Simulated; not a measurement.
# Relaxation around a Ca interstitial in CaO

A Ca interstitial in CaO, a crystal with space group Fm3̄m: charge state −1, in a supercell of 55 atoms whose total spin moment was set to 1 μB. The atoms were relaxed with r²SCAN.

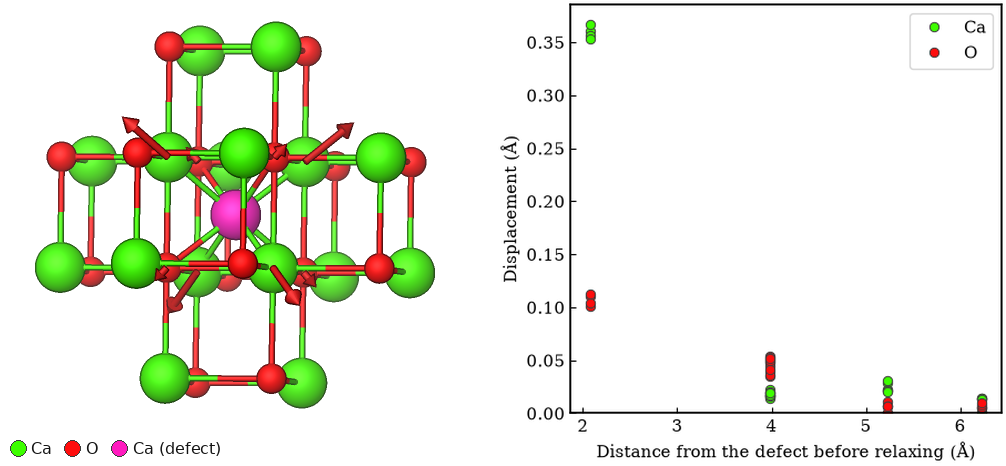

Left: the surroundings of the defect before relaxing, with arrows 4 times as long as the displacements. Right: how far each other atom moves.

The nearest neighbours of the Ca atom are four O and four Ca. Their distance from it grows from 2.08 to 2.30 Å on average. They don't all do so alike: afterwards they lie between 2.16 and 2.44 Å away. The largest displacement of another atom is 0.37 Å; beyond 5.1 Å, half the shortest distance between a defect and its periodic image, no atom moves by more than 0.04 Å.

The run (relaxation of atoms, r2SCAN, spin-polarised, Ca28O27, 55 atoms, charge -1, k-mesh 1×1×1, cutoff 500 eV) took 6.4 min on 8 threads of Arm Neoverse N1, shared host.
